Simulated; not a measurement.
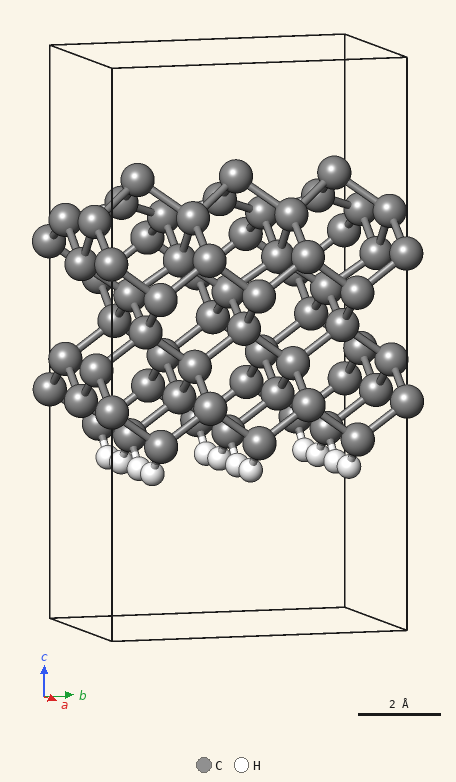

Figure 1. The starting structure (ball-and-stick view of the 1 × 3 repeat of the cell, with the vacuum cut short, seen slightly off an axis). An atom can appear more than once, as a periodic image.

**C4H: geometry relaxation (part 1 of 2)**

System: C4H (slab, 20 atoms in the cell).
Method: DFT r2SCAN, scalar-relativistic, plane waves, PAW, no spin polarisation.

The structure derives from an entry of the Crystallography Open Database. The input holds or restrains some coordinates. Forces given for the steps count only the free coordinates.

Log:
```
Engine: dft, aarch64-unknown-linux-gnu
Pseudopotentials: kind: paw
Pseudopotential: C, paw, valence charge 4, recommended cutoff 500 eV (meta_gga), C.paw
Pseudopotential: H, paw, valence charge 1, recommended cutoff 500 eV (meta_gga), H.paw
Functional definition: r2SCAN
  parameter k0 = 0.174
  parameter k1 = 0.065
  parameter a1 = 4.9479
  exchange = r2scan_x(k0 = k0, k1 = k1, a1 = a1)
  correlation = r2scan_c
Crystal: 20 atoms, lattice volume = 250.127 Å³
Basis set: ecut = 500 eV, 6389 PW (Γ), exchange–correlation on 160×80×576 points (64 copies of the dense FFT grid, shifted against one another)
Bands: 54, of which v1, the nominal top of the filled ones, is band 34 counted from 1 (33 counted from 0)
Symmetry: 2 space group operations
Space group: Pm (ITA 6), of the structure as read, at distance tolerance 6.3e-5 Å
k-points: 18 of 50 (time reversal used)
Non-local potential: C, projectors of the file, l = 0: 2, l = 1: 2, l = 2: 1
Non-local potential: H, projectors of the file, l = 0: 2, l = 1: 1
PAW form: soft (Blöchl's): semilocal exchange-correlation on the pseudo side does not see the compensation charge
PAW frozen core: C, regenerated for the run's functional (the file was generated under x = pbe(κ = 0.804, μ = 0.2195149727645171), c = pbe(β = 0.06672455060314922))
PAW one-centre angular grid: C, 302 points (default); XC on 239 of its mesh's 2573 points in the sphere
PAW one-centre angular grid: H, 302 points (default); XC on 160 Gauss nodes
Initial density: superposition of atomic densities (neutral atoms: chi_scale 0, normalization atom), corrected by the library's trained network
Initial wavefunctions: pseudopotential atomic-orbital guess
Functional: x = r2scan, c = r2scan; τ floored in thin density (d = 2e-4 eV/Å³)
SCF iter   1: F=—  HF=-4078.646411 eV  |F-HF|=—  |Δ(HF+E_count)|=         —  Δρ=1.56e-2  dr2=1.69e0  dr2_τ=3.24e0  ethr=1.77e-3  p=-0.232 e·Å  D=-1.68e-1 V/Å  ΔV_dip=3.31 eV  dr2_dipole=1.27e-1  V_vac-E_F(+/−)=5.64/2.32 eV  ⟨swp⟩=10.2  Hψ=6395  notcnv=0  defer=163
efield: sawtooth ramp at fractional position 0.8577 (placed from the atoms, in the widest stretch of the axis that holds none; the zero of the levels goes with the place), width 0.0400; the density the first Hamiltonian is built on has a dipole p = -0.232 e·Å; the dipole correction subtracts the counter field D = -1.68e-1 V/Å, which shifts the + side's vacuum level by +3.31 eV against the − side's; the planar-averaged density in the ramp window peaks in size at 1.7e-4 e/Å³
preconditioner: auto → Resta (q_TF=auto, 2.196 Å⁻¹)  ε∞=2.4  [insulator: Δε(μ)=1.118 eV  Ē_g=16.530 eV  σ=0.050 eV  W_gap=1.00  n_scr=34 (ndim 8)  ℏωp=19.4 eV  f_vac=0.528  D(μ)=0.00/eV (n_scr^D=0)  ε∞_Penn≈2.4  vacuum switching on, ρ_ref=2.0e-2 e/Å³]
SCF iter   2: F=—  HF=-4078.804110 eV  |F-HF|=—  |Δ(HF+E_count)|=   1.58e-1  Δρ=1.63e-2  dr2=1.36e0  dr2_τ=8.48e-2  ethr=1.77e-3  p=-0.396 e·Å  D=-2.86e-1 V/Å  ΔV_dip=5.65 eV  dr2_dipole=1.24e-1  V_vac-E_F(+/−)=6.80/1.14 eV  ⟨swp⟩=3.2  Hψ=1756  notcnv=0  defer=260
SCF iter   3: F=—  HF=-4078.647597 eV  |F-HF|=—  |Δ(HF+E_count)|=   1.57e-1  Δρ=5.14e-3  dr2=4.95e-2  dr2_τ=2.41e-3  ethr=1.77e-3  p=-0.325 e·Å  D=-2.35e-1 V/Å  ΔV_dip=4.63 eV  dr2_dipole=2.99e-3  V_vac-E_F(+/−)=6.27/1.63 eV  ⟨swp⟩=2.0  Hψ=1237  notcnv=0  defer=258
SCF iter   4: F=—  HF=-4078.648584 eV  |F-HF|=—  |Δ(HF+E_count)|=   9.87e-4  Δρ=2.04e-3  dr2=7.79e-3  dr2_τ=9.12e-4  ethr=7.29e-5  p=-0.360 e·Å  D=-2.61e-1 V/Å  ΔV_dip=5.14 eV  dr2_dipole=2.44e-5  V_vac-E_F(+/−)=6.36/1.22 eV  ⟨swp⟩=3.0  Hψ=1735  notcnv=0  defer=262
SCF iter   5: F=—  HF=-4078.650164 eV  |F-HF|=—  |Δ(HF+E_count)|=   1.58e-3  Δρ=4.24e-4  dr2=5.36e-4  dr2_τ=3.07e-5  ethr=1.15e-5  p=-0.371 e·Å  D=-2.69e-1 V/Å  ΔV_dip=5.30 eV  dr2_dipole=2.42e-5  V_vac-E_F(+/−)=6.38/1.07 eV  ⟨swp⟩=3.0  Hψ=1419  notcnv=0  defer=262
SCF iter   6: F=—  HF=-4078.650431 eV  |F-HF|=—  |Δ(HF+E_count)|=   2.67e-4  Δρ=1.31e-4  dr2=3.57e-5  dr2_τ=3.01e-6  ethr=7.88e-7  p=-0.371 e·Å  D=-2.69e-1 V/Å  ΔV_dip=5.30 eV  dr2_dipole=2.48e-6  V_vac-E_F(+/−)=6.36/1.06 eV  ⟨swp⟩=2.3  Hψ=1550  notcnv=0  defer=262
SCF iter   7: F=-4078.650502 eV  HF=-4078.650504 eV  |F-HF|=2.35e-6  |Δ(HF+E_count)|=   7.34e-5  Δρ=3.98e-5  dr2=7.32e-6  dr2_τ=5.73e-7  ethr=3.31e-8  p=-0.372 e·Å  D=-2.69e-1 V/Å  ΔV_dip=5.31 eV  dr2_dipole=3.38e-7  V_vac-E_F(+/−)=6.36/1.04 eV  ⟨swp⟩=34.3  Hψ=14653  notcnv=0
SCF 1 converged in 7 iterations: F = -4078.650502 eV  dr2 = 7.32e-6
  greatest PAW one-centre occupation: 0.696 electrons in one spin orbital (limit 2), on the C atom at site 14 (counted from 0), in its partial waves of l = 0
relax step   1: F+E_penalty+E_count = -4078.65050200 eV  Δ(F+E_penalty+E_count) = +0.000e0 eV  max|allowed force component| = 1.507e0 eV/Å  Δτ_max = 0.0000 Å  (7 SCF iters, dr2 threshold 2.25e-5 eV, accepted)
Initial density: handed on by an earlier stage of this run
Initial wavefunctions: those handed on with the density
iter 1 solved again at ethr=2.18e-5 eV; its pass at ethr=3.10e-3 eV (dr2=1.48e-2 eV) is discarded
SCF iter   1: F=—  HF=-4078.703353 eV  |F-HF|=—  |Δ(HF+E_count)|=         —  Δρ=2.91e-3  dr2=1.39e-2  dr2_τ=2.32e-2  ethr=2.18e-5  p=-0.372 e·Å  D=-2.69e-1 V/Å  ΔV_dip=5.31 eV  dr2_dipole=1.02e-4  V_vac-E_F(+/−)=6.32/1.01 eV  ⟨swp⟩=2.6  Hψ=3037  notcnv=0  defer=264
efield: sawtooth ramp at fractional position 0.8577 (handed on by an earlier solve), width 0.0400; the density the first Hamiltonian is built on has a dipole p = -0.372 e·Å; the dipole correction subtracts the counter field D = -2.69e-1 V/Å, which shifts the + side's vacuum level by +5.31 eV against the − side's; the planar-averaged density in the ramp window peaks in size at 3.2e-6 e/Å³
preconditioner: auto → Resta (q_TF=auto, 2.196 Å⁻¹)  ε∞=2.4  [insulator: Δε(μ)=1.297 eV  Ē_g=16.625 eV  σ=0.050 eV  W_gap=1.00  n_scr=34 (ndim 8)  ℏωp=19.4 eV  f_vac=0.532  D(μ)=0.00/eV (n_scr^D=0)  ε∞_Penn≈2.4  vacuum switching on, ρ_ref=2.0e-2 e/Å³]
SCF iter   2: F=—  HF=-4078.706962 eV  |F-HF|=—  |Δ(HF+E_count)|=   3.61e-3  Δρ=1.33e-3  dr2=2.55e-3  dr2_τ=1.58e-4  ethr=2.04e-5  p=-0.376 e·Å  D=-2.72e-1 V/Å  ΔV_dip=5.36 eV  dr2_dipole=1.84e-4  V_vac-E_F(+/−)=6.32/0.95 eV  ⟨swp⟩=2.0  Hψ=1226  notcnv=0  defer=264
SCF iter   3: F=—  HF=-4078.707213 eV  |F-HF|=—  |Δ(HF+E_count)|=   2.51e-4  Δρ=7.99e-4  dr2=1.66e-3  dr2_τ=6.63e-5  ethr=3.76e-6  p=-0.369 e·Å  D=-2.67e-1 V/Å  ΔV_dip=5.27 eV  dr2_dipole=1.41e-4  V_vac-E_F(+/−)=6.28/1.01 eV  ⟨swp⟩=3.3  Hψ=1397  notcnv=0  defer=264
SCF iter   4: F=—  HF=-4078.707168 eV  |F-HF|=—  |Δ(HF+E_count)|=   4.46e-5  Δρ=2.97e-4  dr2=2.96e-4  dr2_τ=2.75e-5  ethr=2.44e-6  p=-0.372 e·Å  D=-2.69e-1 V/Å  ΔV_dip=5.31 eV  dr2_dipole=2.03e-5  V_vac-E_F(+/−)=6.29/0.98 eV  ⟨swp⟩=2.3  Hψ=1190  notcnv=0  defer=264
SCF iter   5: F=-4078.707156 eV  HF=-4078.707155 eV  |F-HF|=1.04e-6  |Δ(HF+E_count)|=   1.29e-5  Δρ=6.67e-5  dr2=7.24e-6  dr2_τ=4.90e-7  ethr=1.47e-7  p=-0.371 e·Å  D=-2.69e-1 V/Å  ΔV_dip=5.30 eV  dr2_dipole=5.33e-7  V_vac-E_F(+/−)=6.29/0.99 eV  ⟨swp⟩=25.8  Hψ=12251  notcnv=0
SCF 2 converged in 5 iterations: F = -4078.707156 eV  dr2 = 7.24e-6
  greatest PAW one-centre occupation: 0.697 electrons in one spin orbital (limit 2), on the C atom at site 14 (counted from 0), in its partial waves of l = 0
relax step   2: F+E_penalty+E_count = -4078.70715622 eV  Δ(F+E_penalty+E_count) = -5.665e-2 eV  max|allowed force component| = 6.985e-1 eV/Å  Δτ_max = 0.0412 Å  (5 SCF iters, dr2 threshold 1.00e-4 eV, accepted)
SCF iter   1: F=—  HF=-4078.719115 eV  |F-HF|=—  |Δ(HF+E_count)|=         —  Δρ=2.11e-3  dr2=7.94e-3  dr2_τ=1.06e-2  ethr=8.59e-5  p=-0.371 e·Å  D=-2.69e-1 V/Å  ΔV_dip=5.30 eV  dr2_dipole=2.46e-5  V_vac-E_F(+/−)=6.26/0.96 eV  ⟨swp⟩=3.0  Hψ=2045  notcnv=0  defer=262
efield: sawtooth ramp at fractional position 0.8577 (handed on by an earlier solve), width 0.0400; the density the first Hamiltonian is built on has a dipole p = -0.371 e·Å; the dipole correction subtracts the counter field D = -2.69e-1 V/Å, which shifts the + side's vacuum level by +5.30 eV against the − side's; the planar-averaged density in the ramp window peaks in size at 3.4e-6 e/Å³
preconditioner: auto → Resta (q_TF=auto, 2.196 Å⁻¹)  ε∞=2.4  [insulator: Δε(μ)=1.348 eV  Ē_g=16.614 eV  σ=0.050 eV  W_gap=1.00  n_scr=34 (ndim 8)  ℏωp=19.4 eV  f_vac=0.532  D(μ)=0.00/eV (n_scr^D=0)  ε∞_Penn≈2.4  vacuum switching on, ρ_ref=2.0e-2 e/Å³]
SCF iter   2: F=—  HF=-4078.720070 eV  |F-HF|=—  |Δ(HF+E_count)|=   9.55e-4  Δρ=9.06e-4  dr2=1.11e-3  dr2_τ=1.09e-4  ethr=1.17e-5  p=-0.373 e·Å  D=-2.70e-1 V/Å  ΔV_dip=5.32 eV  dr2_dipole=6.73e-5  V_vac-E_F(+/−)=6.25/0.93 eV  ⟨swp⟩=2.0  Hψ=1589  notcnv=0  defer=264
SCF iter   3: F=—  HF=-4078.720199 eV  |F-HF|=—  |Δ(HF+E_count)|=   1.29e-4  Δρ=4.88e-4  dr2=5.98e-4  dr2_τ=2.45e-5  ethr=1.63e-6  p=-0.369 e·Å  D=-2.67e-1 V/Å  ΔV_dip=5.26 eV  dr2_dipole=4.92e-5  V_vac-E_F(+/−)=6.23/0.97 eV  ⟨swp⟩=2.7  Hψ=1246  notcnv=0  defer=264
SCF iter   4: F=—  HF=-4078.720212 eV  |F-HF|=—  |Δ(HF+E_count)|=   1.26e-5  Δρ=2.25e-4  dr2=2.10e-4  dr2_τ=1.54e-5  ethr=8.80e-7  p=-0.371 e·Å  D=-2.68e-1 V/Å  ΔV_dip=5.29 eV  dr2_dipole=2.10e-5  V_vac-E_F(+/−)=6.23/0.94 eV  ⟨swp⟩=2.6  Hψ=1166  notcnv=0  defer=264
SCF iter   5: F=-4078.720194 eV  HF=-4078.720197 eV  |F-HF|=3.16e-6  |Δ(HF+E_count)|=   1.52e-5  Δρ=6.11e-5  dr2=8.84e-6  dr2_τ=2.72e-7  ethr=4.48e-8  p=-0.370 e·Å  D=-2.67e-1 V/Å  ΔV_dip=5.28 eV  dr2_dipole=9.73e-7  V_vac-E_F(+/−)=6.23/0.95 eV  ⟨swp⟩=25.1  Hψ=11878  notcnv=0
SCF 3 converged in 5 iterations: F = -4078.720194 eV  dr2 = 8.84e-6
  greatest PAW one-centre occupation: 0.698 electrons in one spin orbital (limit 2), on the C atom at site 14 (counted from 0), in its partial waves of l = 0
relax step   3: F+E_penalty+E_count = -4078.72019370 eV  Δ(F+E_penalty+E_count) = -1.304e-2 eV  max|allowed force component| = 9.818e-2 eV/Å  Δτ_max = 0.0299 Å  (5 SCF iters, dr2 threshold 3.05e-5 eV, accepted)
SCF iter   1: F=—  HF=-4078.720577 eV  |F-HF|=—  |Δ(HF+E_count)|=         —  Δρ=5.59e-4  dr2=5.86e-4  dr2_τ=6.79e-4  ethr=7.52e-6  p=-0.370 e·Å  D=-2.67e-1 V/Å  ΔV_dip=5.28 eV  dr2_dipole=8.17e-6  V_vac-E_F(+/−)=6.22/0.94 eV  ⟨swp⟩=2.0  Hψ=1956  notcnv=0  defer=213
efield: sawtooth ramp at fractional position 0.8577 (handed on by an earlier solve), width 0.0400; the density the first Hamiltonian is built on has a dipole p = -0.370 e·Å; the dipole correction subtracts the counter field D = -2.67e-1 V/Å, which shifts the + side's vacuum level by +5.28 eV against the − side's; the planar-averaged density in the ramp window peaks in size at 3.4e-6 e/Å³
preconditioner: auto → Resta (q_TF=auto, 2.196 Å⁻¹)  ε∞=2.4  [insulator: Δε(μ)=1.341 eV  Ē_g=16.609 eV  σ=0.050 eV  W_gap=1.00  n_scr=34 (ndim 8)  ℏωp=19.4 eV  f_vac=0.533  D(μ)=0.00/eV (n_scr^D=0)  ε∞_Penn≈2.4  vacuum switching on, ρ_ref=2.0e-2 e/Å³]
SCF iter   2: F=—  HF=-4078.720655 eV  |F-HF|=—  |Δ(HF+E_count)|=   7.83e-5  Δρ=2.92e-4  dr2=1.94e-4  dr2_τ=1.46e-5  ethr=8.62e-7  p=-0.369 e·Å  D=-2.67e-1 V/Å  ΔV_dip=5.26 eV  dr2_dipole=1.40e-5  V_vac-E_F(+/−)=6.22/0.95 eV  ⟨swp⟩=2.1  Hψ=1576  notcnv=0  defer=218
SCF iter   3: F=—  HF=-4078.720653 eV  |F-HF|=—  |Δ(HF+E_count)|=   1.91e-6  Δρ=1.87e-4  dr2=8.96e-5  dr2_τ=5.33e-6  ethr=2.85e-7  p=-0.370 e·Å  D=-2.68e-1 V/Å  ΔV_dip=5.28 eV  dr2_dipole=8.40e-6  V_vac-E_F(+/−)=6.22/0.94 eV  ⟨swp⟩=2.6  Hψ=1178  notcnv=0  defer=218
SCF iter   4: F=—  HF=-4078.720640 eV  |F-HF|=—  |Δ(HF+E_count)|=   1.30e-5  Δρ=5.52e-5  dr2=3.09e-6  dr2_τ=4.45e-7  ethr=1.32e-7  p=-0.369 e·Å  D=-2.67e-1 V/Å  ΔV_dip=5.27 eV  dr2_dipole=8.99e-8  V_vac-E_F(+/−)=6.22/0.95 eV  ⟨swp⟩=2.2  Hψ=1029  notcnv=0  defer=218
SCF iter   5: F=—  HF=-4078.720642 eV  |F-HF|=—  |Δ(HF+E_count)|=   1.53e-6  Δρ=1.24e-5  dr2=1.91e-7  dr2_τ=6.92e-9  ethr=4.55e-9  p=-0.369 e·Å  D=-2.67e-1 V/Å  ΔV_dip=5.27 eV  dr2_dipole=1.96e-12  V_vac-E_F(+/−)=6.22/0.95 eV  ⟨swp⟩=2.3  Hψ=1322  notcnv=0  defer=218
SCF iter   6: F=-4078.720642 eV  HF=-4078.720642 eV  |F-HF|=1.28e-8  |Δ(HF+E_count)|=   8.28e-8  Δρ=2.25e-6  dr2=1.90e-8  dr2_τ=2.35e-9  ethr=1.47e-10  p=-0.369 e·Å  D=-2.67e-1 V/Å  ΔV_dip=5.27 eV  dr2_dipole=2.26e-10  V_vac-E_F(+/−)=6.22/0.95 eV  ⟨swp⟩=20.7  Hψ=9670  notcnv=0
SCF 4 converged in 6 iterations: F = -4078.720642 eV  dr2 = 1.90e-8
relax step   4: F+E_penalty+E_count = -4078.72064175 eV  Δ(F+E_penalty+E_count) = -4.481e-4 eV  max|allowed force component| = 2.927e-2 eV/Å  Δτ_max = 0.0044 Å  (6 SCF iters, accepted)
iter 1 solved again at ethr=2.79e-11 eV; its pass at ethr=3.10e-3 eV (dr2=1.90e-8 eV) is discarded
SCF iter   1: F=—  HF=-4078.720642 eV  |F-HF|=—  |Δ(HF+E_count)|=         —  Δρ=2.25e-6  dr2=1.90e-8  dr2_τ=2.35e-9  ethr=2.79e-11  p=-0.369 e·Å  D=-2.67e-1 V/Å  ΔV_dip=5.27 eV  dr2_dipole=2.25e-10  V_vac-E_F(+/−)=6.22/0.95 eV  ⟨swp⟩=1.0  Hψ=2730  notcnv=0
efield: sawtooth ramp at fractional position 0.8577 (kept from the solve that this one continues, or follows in the run), width 0.0400; the density the first Hamiltonian is built on has a dipole p = -0.369 e·Å; the dipole correction subtracts the counter field D = -2.67e-1 V/Å, which shifts the + side's vacuum level by +5.27 eV against the − side's; the planar-averaged density in the ramp window peaks in size at 3.4e-6 e/Å³
preconditioner: auto → Resta (q_TF=auto, 2.196 Å⁻¹)  ε∞=2.4  [insulator: Δε(μ)=1.345 eV  Ē_g=16.608 eV  σ=0.050 eV  W_gap=1.00  n_scr=34 (ndim 8)  ℏωp=19.4 eV  f_vac=0.533  D(μ)=0.00/eV (n_scr^D=0)  ε∞_Penn≈2.4  vacuum switching on, ρ_ref=2.0e-2 e/Å³]
SCF iter   2: F=-4078.720642 eV  HF=-4078.720642 eV  |F-HF|=5.46e-12  |Δ(HF+E_count)|=   2.87e-9  Δρ=7.65e-7  dr2=1.21e-9  dr2_τ=3.24e-10  ethr=2.79e-11  p=-0.369 e·Å  D=-2.67e-1 V/Å  ΔV_dip=5.27 eV  dr2_dipole=5.91e-11  V_vac-E_F(+/−)=6.22/0.95 eV  ⟨swp⟩=12.3  Hψ=7615  notcnv=0
SCF 5 converged in 2 iterations: F = -4078.720642 eV  dr2 = 1.21e-9
```

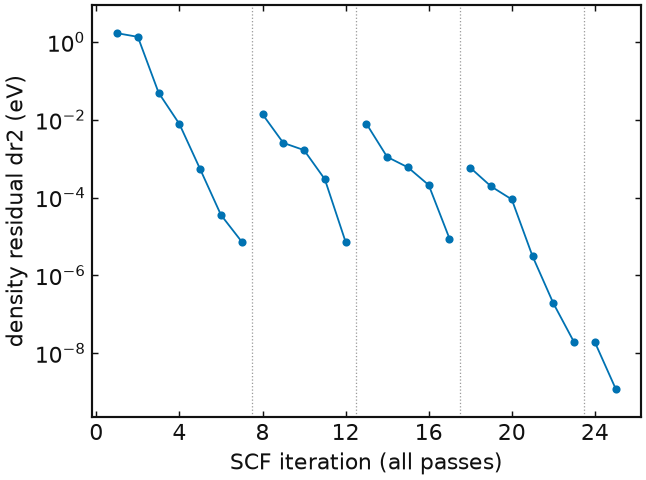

Figure 2. Convergence of the self-consistent field: density residual dr2 against the SCF iteration. Dotted lines part the SCF passes that the log prints in full.

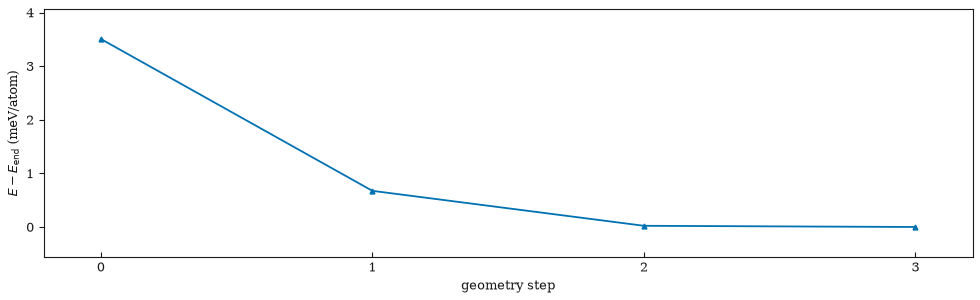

Figure 3. Progress of the restrained relaxation, step by step (the first geometry is step 0 here and step 1 in the log).

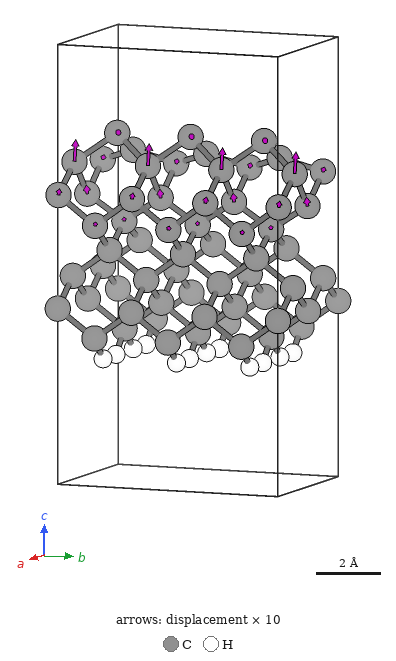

Figure 4. The starting structure with the displacements as pink arrows, magnified 10 times (ball-and-stick view of the 1 × 3 repeat of the cell, with the vacuum cut short, seen slightly off an axis). The atom that moves furthest is C14 (0.073 Å). H stays in place. The lattice vectors keep their values. Among the contacts that change: C14–C16 1.643 → 1.606 Å, C11–C14 1.611 → 1.641 Å, C12–C14 1.572 → 1.590 Å, C15–C16 1.489 → 1.472 Å. Among the angles that change: C16–C14–C16 100.0° → 103.2°, C11–C14–C12 98.8° → 95.8°. Over 3 geometry steps the energy falls by 3.5 meV per atom. Largest force component: 1.5 eV/Å at the start, 0.029 eV/Å at the end. (Atoms are counted from 1 in the order of the input.)

```
WARN: The output density's exchange-correlation potential varies sharply where the density is thin. Do not read a vacuum level from v_tot or v_xc, or from such a field of the output density. On a cell that repeats whose density bears no net charge and no dipole along the vacuum's axis use v_es (v_loc + v_h of the components); under efield.dipole_correction with no amplitude use v_es + v_field, which holds any external_charges[].barrier, or the levels of the report's work_function block, which leave it out; under a non-zero efield.amplitude the vacuum is tilted and has no level; on a cell that repeats and bears such a dipole with no correction it is tilted too, and efield.dipole_correction with no amplitude gives each side of its ramp a level where efield: is served; in a cell that repeats whose density bears a net charge (total_charge, or a fill off its count) it is curved and has none; of a slab under crystal.periodic whose density bears no net charge use v_es, which has a level on each side, short of where the two are joined; of another it falls or rises all the way out and has none; of a slab beside external_charges read slab_vacuum_level instead, which it has where they leave it neutral. The grid or the basis barely resolves most such structure, and the values can differ between equally converged runs; as a rule a tighter scf.convergence.dr2_threshold does not remove it. Where the density itself ripples (under the LDA too) a higher basis.ecutwfc lessens it. The files hold the spikes' plane waves up to the density's cutoff. Files: v_tot_of_output_density and the like, and their columns of v_z.tsv (output.write_potential); v_xc_of_output_density and the like, and their columns of v_comp_z.tsv (output.write_potential_components). Measured: with its Gaussian average of σ = 0.25 Å subtracted twice, the exchange-correlation potential is over 0.1 eV at 3073 of the grid points where the equally averaged density (valence and model cores) is under 1e-3 e/Å³, and 1.65 eV at the most among them, at an averaged density of 9.9e-4 e/Å³. The input density's (outcome.potential() and, of a run that writes arrays, v_tot and v_xc) is over 0.1 eV, so measured, at 2972 points of its own thin density, 1.65 eV at the most. See output.write_potential in the manual, Limitations
SCF converged after 2 iterations
Free energy (F): -4078.720642 eV
Harris-Foulkes:  -4078.720642 eV  (|F-HF|=5.46e-12)
Internal energy: -4078.720642 eV  (E = F + TS)
E sigma→0 (E₀):  -4078.720642 eV
Fermi energy:    3.235346 eV
Dipole field:    D = -0.267177 V/Å  (p = -0.369315 e·Å, saw-weighted, corrected)
Work function:   Φ+ = 6.2192 eV   Φ− = 0.9470 eV
Levels:          The Fermi level and band energies are counted from a zero that moves with the ramp; work functions are not
```

The r2SCAN relaxation behind this (20 atoms in its input) took 84 s on 4 threads of Arm Neoverse V1, with a peak memory of 1.2 GiB. The command was `dft run input.yaml --threads 4 --pin off --max-ram 12288MiB --backend cpu --events-out ev --progress --plain --runs-dir out`. The host was shared, so the time is rough. The program was a development build.
